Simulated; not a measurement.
System: CaCo2P2, space group I4/mmm.

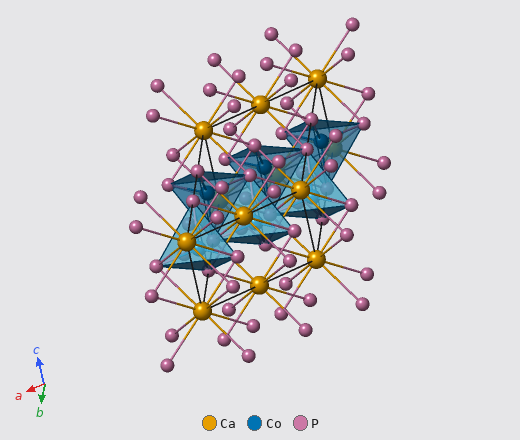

The structure (calcium orange, cobalt blue, phosphorus pink). Some periodic images of atoms are drawn too.

```xyz
10
Lattice="-3.8455 3.8455 9.5199 0.0000 0.0000 9.5199 0.0000 3.8455 0.0000" Properties=species:S:1:pos:R:3 pbc="T T T"
Ca    0.0000    0.0000    0.0000
Ca   -1.9228    1.9228    4.7599
Co   -1.9228    3.8455   11.8999
Co    0.0000    1.9228    7.1399
Co    0.0000    1.9228    2.3800
Co   -1.9228    3.8455    7.1399
P     0.0000    0.0000    6.0387
P    -1.9228    1.9228   10.7987
P     0.0000    0.0000    3.4811
P    -1.9228    1.9228    8.2411
```

Computed with an electronic-structure code: PBEsol; plane-wave spin-polarised DFT, collinear, default PAW files, self-consistent single point. Run with cutoff 420 eV, 7×14×14 k-mesh, Fermi-Dirac occupations, smearing width 0.1 eV, initial order antiferro q=(1/2,1/2,1/2) +--+, supercell matrix ([2, 0, 0], [1, 1, 0], [1, 0, 1]), start orbitals atoms, starting moments 0 0 2 -2 -2 2 0 0 0 0 μB. The run is spin-polarised. Functional: PBEsol. The cell is a computed entry of a database, at its computed volume; whether it is the phase that this substance takes at low temperature was not checked, so the results belong to this structure alone.

Question: What does the calculation give for the site moment?

The site moments add up to 2.15 μB, near the cell's 2.17 μB; the rest lies between the atoms. Symmetry leaves 3 kinds of site among the 10 atoms, and equivalent atoms carry values of equal size. Of the site moment by atom, the largest in size is 0.527 μB, on Co4.

Site moment by atom:

| atom | site moment (μB) |
| --- | --- |
| Ca1 | 0.007 |
| Ca2 | 0.007 |
| Co3 | 0.527 |
| Co4 | 0.527 |
| Co5 | 0.527 |
| Co6 | 0.527 |
| P7 | 0.006 |
| P8 | 0.006 |
| P9 | 0.006 |
| P10 | 0.006 |

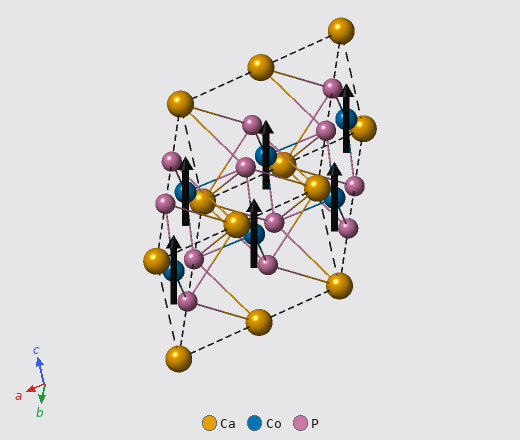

Site moment as arrows, the longest 0.527 μB. Up and down stand for the sign. Arrows give size and sign along the axis of quantisation, drawn up and down the page. Bonds to atoms that aren't drawn are left out.

Run time: 70 s on 8 threads of Intel Xeon at 2.70GHz, shared host (SCF, PBEsol, spin-polarised, CaCo2P2, 10 atoms, k-mesh 7×14×14, cutoff 420 eV).

[Logs and program files are shortened in this print: banners, set-up blocks, solver, clock and traceback lines can be left out without a mark of their own.]

[Logs are printed without paths, hosts, clocks, repeated set-up lines and the standing remarks that a program may print on its own settings, such as how far it seeks lower states.]

[Hosts, paths, dates, database ids (printed as entryN), source tags and the programs' standing remarks are cut or masked in the printed files.]

[Where a cell is said to come from a database of computed structures, the database is the Materials Project.]
